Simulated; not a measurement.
# SiH2 (singlet): a spread of methods, bases and active spaces at distance Si1–H2 = 4.139 Å

Aim: run SiH2 (singlet) at one geometry under a spread of methods, basis sets, frozen cores, active spaces and options, and see what each costs and gives.

Computed with an electronic-structure code, Gaussian basis. Level: the settings change from run to run.

## (1) What is computed

The geometry derives from a PBE0/def2-TZVP stationary point (not a proven minimum). One bond is set to the value named and the two fragments are kept rigid.

3 atoms, charge 0, spin multiplicity 1.

Atoms are counted from 1 here; the program's logs count them from 0.

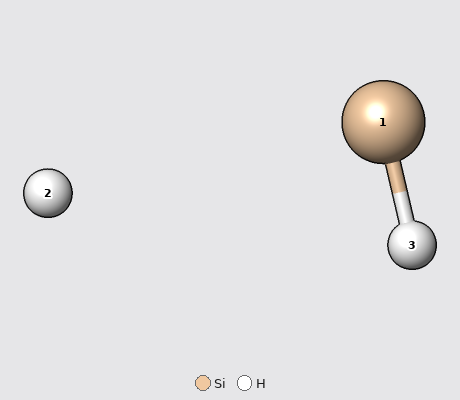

The geometry (silicon light orange, hydrogen white); atoms are numbered from 1 in the order of the file.

## (2) MRCISD+Q(relaxed)(4,2)/cc-pVDZ

Contents of in.yaml:

```yaml
crystal:
  periodic: [false, false, false]
  atoms:
    - {symbol: Si, position_ang: [0.000000, -0.132702, 0.062528]}
    - {symbol: H, position_ang: [0.000000, 2.763046, -2.894830]}
    - {symbol: H, position_ang: [0.000000, 0.934602, 1.152540]}
basis:
  gaussian: {orbitals: cc-pVDZ, point_charges: [{charge: 1.00, position_ang: [3.969, 0.400, -0.345]}]}
correlation: {method: fic_mrcisd_q_relaxed, electrons: outside_noble_gas, active_space: {window: {electrons: 4, orbitals: 2}}}
```

On the command line:

```console
$ dft run in.yaml --threads 1 --pin off --events-out ev --progress --plain --max-ram 2393MiB
```

Standard output, shortened:

```text
Functional definition: HF
  name "HF"
  cite "Fock, Z. Phys. 61, 126 (1930) doi:10.1007/BF01340294"
  parent pbe
[...]
274 factors; integrals over basis functions are off by at most 8.1e-4 eV
[...]
mean field -7885.66412752 eV, -289.7928115913 hartree, gradient 7.6e-7 eV, S^2 0.000000; 3 other end points of the search recorded, 0 dependent functions left out; unrestricted orbitals would lower it
reference -7885.66412752 eV, -289.7928115913 hartree; 8, 8 occupied and 20, 20 virtual orbitals, 274 factors
state -7885.66412752 eV, -289.7928115913 hartree
contracted CI cycle   1: correlation 0.00000000 eV, 0.0000000000 hartree, residual 1.16e1 eV
contracted CI cycle   2: correlation -4.03322121 eV, -0.1482181456 hartree, residual 3.83e0 eV
contracted CI cycle   3: correlation -4.80084265 eV, -0.1764277132 hartree, residual 2.38e0 eV
contracted CI cycle   4: correlation -4.99021898 eV, -0.1833871652 hartree, residual 9.30e-1 eV
contracted CI cycle   5: correlation -5.01836121 eV, -0.1844213730 hartree, residual 3.18e-1 eV
contracted CI cycle   6: correlation -5.02267313 eV, -0.1845798331 hartree, residual 1.67e-1 eV
contracted CI cycle   7: correlation -5.02473047 eV, -0.1846554390 hartree, residual 1.96e-1 eV
contracted CI cycle   8: correlation -5.02721373 eV, -0.1847466972 hartree, residual 2.14e-1 eV
contracted CI cycle   9: correlation -5.02883214 eV, -0.1848061726 hartree, residual 1.07e-1 eV
contracted CI cycle  10: correlation -5.02936908 eV, -0.1848259046 hartree, residual 6.81e-2 eV
contracted CI cycle  11: correlation -5.02958654 eV, -0.1848338963 hartree, residual 3.77e-2 eV
contracted CI cycle  12: correlation -5.02963240 eV, -0.1848355816 hartree, residual 1.68e-2 eV
contracted CI cycle  13: correlation -5.02964079 eV, -0.1848358896 hartree, residual 6.40e-3 eV
contracted CI cycle  14: correlation -5.02964202 eV, -0.1848359351 hartree, residual 2.90e-3 eV
contracted CI cycle  15: correlation -5.02964229 eV, -0.1848359449 hartree, residual 1.37e-3 eV
contracted CI cycle  16: correlation -5.02964234 eV, -0.1848359469 hartree, residual 5.28e-4 eV
contracted CI cycle  17: correlation -5.02964235 eV, -0.1848359473 hartree, residual 2.59e-4 eV
contracted CI cycle  18: correlation -5.02964236 eV, -0.1848359474 hartree, residual 1.69e-4 eV
contracted CI cycle  19: correlation -5.02964236 eV, -0.1848359474 hartree, residual 7.14e-5 eV
state -7885.66412752 eV, -289.7928115913 hartree; corrected -7893.73343513 eV, -290.0893531765 hartree
WARN: 2 active orbitals are nearly empty or full. The corrections depend on them more than the energy does, and are more stable in an active space without them
Total energy: -7893.73343513 eV, -290.0893531765 hartree
```

It took 0.48 s on 1 thread of Arm Neoverse V1, shared host.

From the report: 1 determinant; active occupations 2.00, 2.00. The report marks this result as in doubt.

## (3) MRCISD+Q(relaxed)(8,5)/cc-pVDZ

Contents of in.yaml:

```yaml
crystal:
  periodic: [false, false, false]
  atoms:
    - {symbol: Si, position_ang: [0.000000, -0.132702, 0.062528]}
    - {symbol: H, position_ang: [0.000000, 2.763046, -2.894830]}
    - {symbol: H, position_ang: [0.000000, 0.934602, 1.152540]}
basis:
  gaussian: {orbitals: cc-pVDZ}
correlation: {method: fic_mrcisd_q_relaxed, electrons: all, active_space: {window: {electrons: 8, orbitals: 5}, states: [{multiplicity: 1, weights: [1, 1, 1, 1]}]}}
```

Launched as before.

Standard output:

```text
Functional definition: HF
  name "HF"
  cite "Fock, Z. Phys. 61, 126 (1930) doi:10.1007/BF01340294"
  parent pbe
  exchange = exact_x
  correlation = 0
474 factors; integrals over basis functions are off by at most 1.4e-7 eV
mean field evaluation 1: about -7883.3150 eV, gradient 1.5e1 eV
mean field evaluation 2: about -7883.3153 eV, gradient 1.5e1 eV
mean field evaluation 4: about -7885.7021 eV, gradient 5.3e0 eV
mean field evaluation 8: about -7885.9953 eV, gradient 1.0e-3 eV
mean field evaluation 16: about -7884.6236 eV, gradient 3.3e-2 eV
mean field evaluation 32: about -7884.6480 eV, gradient 2.3e0 eV
mean field evaluation 64: about -7876.4539 eV, gradient 4.7e0 eV
mean field -7885.99526057 eV, -289.8049805064 hartree, gradient 2.2e-6 eV, S^2 0.000000; 8 other end points of the search recorded, 0 dependent functions left out; unrestricted orbitals would lower it
[... 1 line left out ...]
state -7888.12842539 eV, -289.8833728674 hartree
state -7885.03726463 eV, -289.7697748050 hartree
state -7884.45242977 eV, -289.7482825203 hartree
state -7881.16880678 eV, -289.6276116012 hartree
contracted CI cycle   1: correlation 0.00000000 eV, 0.0000000000 hartree, residual 1.26e1 eV
contracted CI cycle   2: correlation -3.22242412 eV, -0.1184219023 hartree, residual 3.42e0 eV
contracted CI cycle   3: correlation -3.49545287 eV, -0.1284555237 hartree, residual 9.44e-1 eV
contracted CI cycle   4: correlation -3.52117263 eV, -0.1294007072 hartree, residual 3.60e-1 eV
contracted CI cycle   5: correlation -3.52500592 eV, -0.1295415783 hartree, residual 1.42e-1 eV
contracted CI cycle   6: correlation -3.52546133 eV, -0.1295583144 hartree, residual 7.06e-2 eV
contracted CI cycle   7: correlation -3.52562386 eV, -0.1295642871 hartree, residual 3.43e-2 eV
contracted CI cycle   8: correlation -3.52565285 eV, -0.1295653525 hartree, residual 1.42e-2 eV
contracted CI cycle   9: correlation -3.52565709 eV, -0.1295655084 hartree, residual 4.89e-3 eV
contracted CI cycle  10: correlation -3.52565754 eV, -0.1295655250 hartree, residual 1.40e-3 eV
contracted CI cycle  11: correlation -3.52565758 eV, -0.1295655263 hartree, residual 4.29e-4 eV
state -7888.12842539 eV, -289.8833728674 hartree; corrected -7892.16479141 eV, -290.0317065829 hartree
contracted CI cycle   1: correlation 0.00000000 eV, 0.0000000000 hartree, residual 1.31e1 eV
contracted CI cycle   2: correlation 1.96761694 eV, 0.0723085888 hartree, residual 1.41e1 eV
contracted CI cycle   3: correlation -1.08922007 eV, -0.0400280991 hartree, residual 4.66e0 eV
contracted CI cycle   4: correlation -1.53456214 eV, -0.0563941186 hartree, residual 1.82e0 eV
contracted CI cycle   5: correlation -1.60494548 eV, -0.0589806586 hartree, residual 9.69e-1 eV
contracted CI cycle   6: correlation -0.71072535 eV, -0.0261186747 hartree, residual 1.22e1 eV
contracted CI cycle   7: correlation -1.62006475 eV, -0.0595362816 hartree, residual 5.89e-1 eV
contracted CI cycle   8: correlation -1.63313669 eV, -0.0600166665 hartree, residual 4.84e-1 eV
contracted CI cycle   9: correlation -1.74593282 eV, -0.0641618476 hartree, residual 6.52e0 eV
contracted CI cycle  10: correlation -1.63968924 eV, -0.0602574680 hartree, residual 5.76e-1 eV
contracted CI cycle  11: correlation -1.71615234 eV, -0.0630674352 hartree, residual 2.80e0 eV
contracted CI cycle  12: correlation -1.60980355 eV, -0.0591591892 hartree, residual 1.09e0 eV
contracted CI cycle  13: correlation -1.57169228 eV, -0.0577586261 hartree, residual 1.41e0 eV
contracted CI cycle  14: correlation -1.59709199 eV, -0.0586920481 hartree, residual 3.32e-1 eV
contracted CI cycle  15: correlation -1.60103503 eV, -0.0588369520 hartree, residual 2.06e-1 eV
contracted CI cycle  16: correlation -1.60344977 eV, -0.0589256924 hartree, residual 3.24e-1 eV
contracted CI cycle  17: correlation -1.60164904 eV, -0.0588595168 hartree, residual 2.61e-1 eV
contracted CI cycle  18: correlation -1.60359437 eV, -0.0589310062 hartree, residual 1.62e-1 eV
[... 168 lines left out ...]
contracted CI cycle  35: correlation -1.93819580 eV, -0.0712273819 hartree, residual 3.07e-2 eV
contracted CI cycle  36: correlation -1.93820942 eV, -0.0712278825 hartree, residual 2.11e-2 eV
contracted CI cycle  37: correlation -1.93819823 eV, -0.0712274713 hartree, residual 3.15e-2 eV
contracted CI cycle  38: correlation -1.93820638 eV, -0.0712277705 hartree, residual 8.35e-3 eV
contracted CI cycle  39: correlation -1.93815092 eV, -0.0712257325 hartree, residual 3.22e-1 eV
contracted CI cycle  40: correlation -1.93820680 eV, -0.0712277861 hartree, residual 8.85e-3 eV
contracted CI cycle  41: correlation -1.93820878 eV, -0.0712278589 hartree, residual 7.39e-3 eV
contracted CI cycle  42: correlation -1.93820875 eV, -0.0712278578 hartree, residual 5.84e-3 eV
contracted CI cycle  43: correlation -1.93820749 eV, -0.0712278114 hartree, residual 1.10e-2 eV
contracted CI cycle  44: correlation -1.93820917 eV, -0.0712278732 hartree, residual 3.87e-3 eV
contracted CI cycle  45: correlation -1.93820972 eV, -0.0712278936 hartree, residual 3.75e-3 eV
contracted CI cycle  46: correlation -1.93820953 eV, -0.0712278864 hartree, residual 3.47e-3 eV
contracted CI cycle  47: correlation -1.93820949 eV, -0.0712278851 hartree, residual 2.69e-3 eV
contracted CI cycle  48: correlation -1.93820970 eV, -0.0712278926 hartree, residual 1.64e-3 eV
contracted CI cycle  49: correlation -1.93820961 eV, -0.0712278894 hartree, residual 2.57e-3 eV
contracted CI cycle  50: correlation -1.93820957 eV, -0.0712278878 hartree, residual 4.21e-3 eV
contracted CI cycle  51: correlation -1.93820972 eV, -0.0712278935 hartree, residual 8.33e-4 eV
contracted CI cycle  52: correlation -1.93820995 eV, -0.0712279020 hartree, residual 8.99e-3 eV
contracted CI cycle  53: correlation -1.93820974 eV, -0.0712278940 hartree, residual 7.25e-4 eV
contracted CI cycle  54: correlation -1.93820973 eV, -0.0712278940 hartree, residual 1.04e-3 eV
contracted CI cycle  55: correlation -1.93820976 eV, -0.0712278949 hartree, residual 1.13e-3 eV
contracted CI cycle  56: correlation -1.93820974 eV, -0.0712278943 hartree, residual 5.54e-4 eV
contracted CI cycle  57: correlation -1.93820975 eV, -0.0712278945 hartree, residual 3.07e-4 eV
contracted CI cycle  58: correlation -1.93820979 eV, -0.0712278959 hartree, residual 7.38e-3 eV
contracted CI cycle  59: correlation -1.93820975 eV, -0.0712278947 hartree, residual 1.37e-3 eV
contracted CI cycle  60: correlation -1.93820978 eV, -0.0712278955 hartree, residual 2.02e-2 eV
contracted CI cycle  61: correlation -1.93820975 eV, -0.0712278946 hartree, residual 2.32e-4 eV
contracted CI cycle  62: correlation -1.93820975 eV, -0.0712278946 hartree, residual 2.46e-4 eV
contracted CI cycle  63: correlation -1.93820975 eV, -0.0712278946 hartree, residual 1.14e-4 eV
contracted CI cycle  64: correlation -1.93820975 eV, -0.0712278947 hartree, residual 1.02e-4 eV
contracted CI cycle  65: correlation -1.93820975 eV, -0.0712278946 hartree, residual 1.60e-4 eV
contracted CI cycle  66: correlation -1.93820975 eV, -0.0712278946 hartree, residual 1.90e-4 eV
contracted CI cycle  67: correlation -1.93820975 eV, -0.0712278947 hartree, residual 1.16e-4 eV
contracted CI cycle  68: correlation -1.93820975 eV, -0.0712278947 hartree, residual 2.05e-4 eV
contracted CI cycle  69: correlation -1.93820975 eV, -0.0712278947 hartree, residual 7.29e-5 eV
contracted CI cycle  70: correlation -1.93820975 eV, -0.0712278947 hartree, residual 9.13e-5 eV
contracted CI cycle  71: correlation -1.93820975 eV, -0.0712278947 hartree, residual 8.30e-5 eV
contracted CI cycle  72: correlation -1.93820975 eV, -0.0712278947 hartree, residual 6.53e-5 eV
contracted CI cycle  73: correlation -1.93820975 eV, -0.0712278947 hartree, residual 5.91e-4 eV
contracted CI cycle  74: correlation -1.93820975 eV, -0.0712278947 hartree, residual 7.36e-5 eV
contracted CI cycle  75: correlation -1.93820975 eV, -0.0712278947 hartree, residual 3.93e-5 eV
contracted CI cycle  76: correlation -1.93820975 eV, -0.0712278947 hartree, residual 2.58e-5 eV
contracted CI cycle  77: correlation -1.93820975 eV, -0.0712278947 hartree, residual 8.08e-5 eV
contracted CI cycle  78: correlation -1.93820975 eV, -0.0712278947 hartree, residual 7.70e-5 eV
contracted CI cycle  79: correlation -1.93820975 eV, -0.0712278947 hartree, residual 1.32e-5 eV
contracted CI cycle  80: correlation -1.93820975 eV, -0.0712278947 hartree, residual 1.26e-5 eV
contracted CI cycle  81: correlation -1.93820975 eV, -0.0712278947 hartree, residual 1.54e-5 eV
contracted CI cycle  82: correlation -1.93820975 eV, -0.0712278947 hartree, residual 7.84e-6 eV
state -7881.16880678 eV, -289.6276116012 hartree; corrected -7884.56931627 eV, -289.7525780199 hartree
WARN: 1 active orbitals are nearly empty or full. The corrections depend on them more than the energy does, and are more stable in an active space without them
Total energy: -7888.29997111 eV, -289.8896770566 hartree
```

Run time: 6.5 s. Hardware: 1 thread of Arm Neoverse V1, shared host.

From the report: 12 determinants; active occupations (of the averaged states) 2.00, 1.99, 1.52, 1.48, 1.01. The report marks this result as in doubt.

## (4) CCSD on RHF/STO-3G

Contents of in.yaml:

```yaml
crystal:
  periodic: [false, false, false]
  atoms:
    - {symbol: Si, position_ang: [0.000000, -0.132702, 0.062528]}
    - {symbol: H, position_ang: [0.000000, 2.763046, -2.894830]}
    - {symbol: H, position_ang: [0.000000, 0.934602, 1.152540]}
basis:
  gaussian: {orbitals: STO-3G, point_charges: [{charge: -0.50, position_ang: [4.945, -0.592, 0.131]}]}
magnetization: {spin_polarized: false}
correlation: {method: ccsd, electrons: outside_noble_gas}
accuracy: high
scf: {lower_state_search: full}
```

Launched as before.

Standard output, shortened:

```text
Functional definition: HF
  name "HF"
  cite "Fock, Z. Phys. 61, 126 (1930) doi:10.1007/BF01340294"
  parent pbe
[...]
158 factors; integrals over basis functions are off by at most 7.1e-9 eV
[...]
mean field -7791.08566416 eV, -286.3171171702 hartree, gradient 9.6e-9 eV, S^2 0.000000; 3 other end points of the search recorded, 0 dependent functions left out; unrestricted orbitals would lower it
unrestricted determinant -7796.76206857 eV, -286.5257211847 hartree, S^2 1.0028
5 core orbitals not correlated: weight in the atoms' cores, before any rotation towards them, 1.000 or more for the frozen orbitals, at most 0.000 for the correlated occupied ones
reference -7791.08566416 eV, -286.3171171702 hartree; 3, 3 occupied and 3, 3 virtual orbitals, 158 factors
second order -5.21916202 eV of doubles, -0.00000000 eV of singles
cycle   1  -2.50258341 eV  change    -1.1e0 eV  update   1.6e-1
[...]
cycle  43  -6.61019176 eV  change   7.3e-11 eV  update  1.3e-10
WARN: these amplitudes may be one of several solutions (largest doubles amplitude 1.09, level shift 13.75 eV)
Total energy: -7797.69585591 eV, -286.5600372367 hartree
```

Wall time 0.15 s (1 thread of Arm Neoverse V1, shared host).

From the report: correlation -6.6102 eV; T1 0.149; largest double amplitude 1.09. The report flags that the cluster equations may have other roots.

## (5) BCCD(T) on UHF/def2-SVP

Contents of in.yaml:

```yaml
crystal:
  periodic: [false, false, false]
  atoms:
    - {symbol: Si, position_ang: [0.000000, -0.132702, 0.062528]}
    - {symbol: H, position_ang: [0.000000, 2.763046, -2.894830]}
    - {symbol: H, position_ang: [0.000000, 0.934602, 1.152540]}
basis:
  gaussian: {orbitals: def2-SVP}
magnetization: {spin_polarized: true, initial_magnetization: 0}
correlation: {method: bccd_t, electrons: outside_noble_gas}
output: {forces: true}
```

The command is unchanged.

Standard output, shortened:

```text
Functional definition: HF
  name "HF"
  cite "Fock, Z. Phys. 61, 126 (1930) doi:10.1007/BF01340294"
  parent pbe
[...]
272 factors; integrals over basis functions are off by at most 9.8e-4 eV
[...]
mean field -7886.77231057 eV, -289.8335365673 hartree, gradient 1.2e-6 eV, S^2 1.008751; 18 other end points of the search recorded, 0 dependent functions left out
determinant -7886.77231057 eV, -289.8335365673 hartree, with singles and doubles -7889.14400169 eV, -289.9206946083 hartree
determinant -7886.76538775 eV, -289.8332821582 hartree, with singles and doubles -7889.13420802 eV, -289.9203346977 hartree
determinant -7884.46883328 eV, -289.7488853380 hartree, with singles and doubles -7886.87729887 eV, -289.8373948162 hartree
determinant -7884.45015592 eV, -289.7481989577 hartree, with singles and doubles -7886.86131929 eV, -289.8368075773 hartree
[...]
5 core orbitals not correlated: weight in the atoms' cores, before any rotation towards them, 1.000 or more for the frozen orbitals, at most 0.000 for the correlated occupied ones
reference -7886.77231057 eV, -289.8335365673 hartree; 3, 3 occupied and 20, 20 virtual orbitals, 272 factors
second order -1.73442139 eV of doubles, -0.00000000 eV of singles
cycle   1  -2.37088440 eV  change    1.2e-3 eV  update   2.5e-3
[...]
cycle   8  -2.36927832 eV  change  -4.2e-10 eV  update   2.3e-9
perturbative correction -0.04715165 eV, -0.0017327910 hartree
[...]
Total energy: -7889.18874054 eV, -289.9223387307 hartree
Atom 0 at     0.000000    -0.132702     0.062528 Å, force    -0.000000    -0.018442    -0.054902 eV/Å
Atom 1 at     0.000000     2.763046    -2.894830 Å, force     0.000000    -0.018501     0.019902 eV/Å
Atom 2 at     0.000000     0.934602     1.152540 Å, force    -0.000000     0.036943     0.035000 eV/Å
Dipole moment:    -0.000000     0.015321     0.039518 e Å
```

It took 3.1 s on 1 thread of Arm Neoverse V1, shared host.

From the report: ⟨S²⟩ of the determinant 1.009 (pure singlet: 0.00); correlation -2.4164 eV; largest double amplitude 0.09. The determinant is far from a pure spin state, so its energy mixes those of several spin states (harmless only where they are near-degenerate, as at dissociation).

## (6) BCCD(T) on UHF/def2-SVPD

Edit in.yaml of step 5 so:

```diff
@@ -7,5 +7,5 @@
 basis:
-  gaussian: {orbitals: def2-SVP}
+  gaussian: {orbitals: def2-SVPD}
 magnetization: {spin_polarized: true, initial_magnetization: 0}
-correlation: {method: bccd_t, electrons: outside_noble_gas}
+correlation: {method: bccd_t, electrons: valence}
 output: {forces: true}
```

The command is unchanged.

Standard output, shortened:

```text
Functional definition: HF
  name "HF"
  cite "Fock, Z. Phys. 61, 126 (1930) doi:10.1007/BF01340294"
  parent pbe
[...]
390 factors; integrals over basis functions are off by at most 8.4e-4 eV
[...]
mean field -7886.82086353 eV, -289.8353208556 hartree, gradient 2.8e-6 eV, S^2 1.024191; 28 other end points of the search recorded, 0 dependent functions left out
determinant -7886.82086353 eV, -289.8353208556 hartree, with singles and doubles -7889.35285071 eV, -289.9283696682 hartree
determinant -7886.81294952 eV, -289.8350300211 hartree, with singles and doubles -7889.33936584 eV, -289.9278741083 hartree
determinant -7884.55655192 eV, -289.7521089386 hartree, with singles and doubles -7887.03670558 eV, -289.8432529045 hartree
determinant -7884.54177962 eV, -289.7515660667 hartree, with singles and doubles -7887.02109482 eV, -289.8426792196 hartree
[...]
5 core orbitals not correlated: weight in the atoms' cores, before any rotation towards them, 1.000 or more for the frozen orbitals, at most 0.000 for the correlated occupied ones
reference -7886.82086353 eV, -289.8353208556 hartree; 3, 3 occupied and 32, 32 virtual orbitals, 390 factors
second order -1.84141391 eV of doubles, -0.00000000 eV of singles
cycle   1  -2.52741740 eV  change   -6.6e-5 eV  update   4.3e-3
[...]
cycle  50  -2.52400728 eV  change  -9.3e-11 eV  update   5.0e-9
perturbative correction -0.06029654 eV, -0.0022158569 hartree
[...]
Total energy: -7889.40516735 eV, -289.9302922691 hartree
Atom 0 at     0.000000    -0.132702     0.062528 Å, force    -0.000000    -0.041236    -0.093292 eV/Å
Atom 1 at     0.000000     2.763046    -2.894830 Å, force     0.000000    -0.025718     0.027056 eV/Å
Atom 2 at     0.000000     0.934602     1.152540 Å, force     0.000000     0.066955     0.066237 eV/Å
Dipole moment:    -0.000068    -0.004996     0.023041 e Å
```

Wall time 11 s (1 thread of Arm Neoverse V1, shared host).

From the report: ⟨S²⟩ of the determinant 1.024 (pure singlet: 0.00); correlation -2.5843 eV; largest double amplitude 0.09. The determinant is far from a pure spin state, so its energy mixes those of several spin states (harmless only where they are near-degenerate, as at dissociation).

## (7) All runs side by side

 † marks a result that the program doubts.

| level | correlated | functions | energy (eV) | time |
| --- | --- | --- | --- | --- |
| MRCISD+Q(relaxed)(4,2)/cc-pVDZ (beside a point charge) † | outside noble gas | 28 | -7893.7334 | 0.48 s |
| MRCISD+Q(relaxed)(8,5)/cc-pVDZ (mean of several states) † | all | 28 | -7888.3000 | 6.5 s |
| CCSD on RHF/STO-3G (beside a point charge) † | outside noble gas | 11 | -7797.6959 | 0.15 s |
| BCCD(T) on UHF/def2-SVP | outside noble gas | 28 | -7889.1887 | 3.1 s |
| BCCD(T) on UHF/def2-SVPD | valence | 40 | -7889.4052 | 11 s |

## (8) Outcome

| quantity | value |
| --- | --- |
| runs | 5 |
| quickest | CCSD on RHF/STO-3G (beside a point charge) †, 0.15 s |
| slowest | BCCD(T) on UHF/def2-SVPD, 11 s |

What this shows: Total energies in different bases, with other cores or another treatment of relativity can't be set against each other. BCCD(T) on UHF/def2-SVPD took 74 times as long as CCSD on RHF/STO-3G (beside a point charge) †; the jobs differ in more than the method.
